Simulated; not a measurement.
# Phonon dispersion of Ga₂Pt

Ga₂Pt, cubic, space group Fm3̄m (No. 225); a = 5.919 Å. The plot shows phonons computed with PBEsol from force constants that density-functional perturbation theory gave on 4 × 4 × 4 wavevectors (a plane-wave cutoff of 420 eV and 12 × 12 × 12 k-points), at the computed lattice constants.

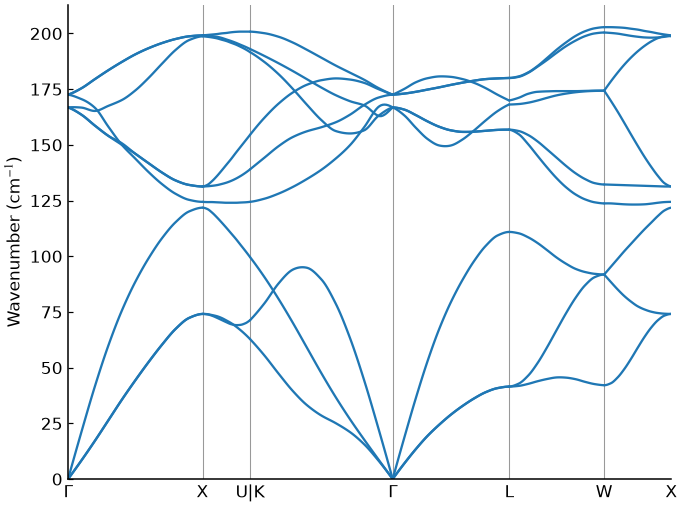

## Questions

1. What do the slopes of the acoustic branches at Γ tell?
2. Which of the acoustic branches coincide along a line from Γ?
3. How many atoms does the primitive cell hold, judging by the number of branches?
4. What is the highest frequency on the path, in cm⁻¹ and in meV?

## Answers

1. The slopes of the acoustic branches next to Γ give speeds of sound towards X of 1.5 km/s for the two transverse waves and 3.8 km/s for the longitudinal one.
2. Along Γ–X, for example, the two lowest branches coincide: they are the transverse acoustic pair, which reaches 74.1 cm⁻¹ at X.
3. Three: there are 9 branches, three for each atom.
4. 203 cm⁻¹, which is 25.1 meV.

Cost of the run (DFPT phonons, PBEsol, Ga2Pt, 3 atoms, k-mesh 12×12×12, cutoff 420 eV, q-mesh 4×4×4): 4.7 min of wall time on 4 threads of Intel Xeon 6975P-C (Granite Rapids), shared host.
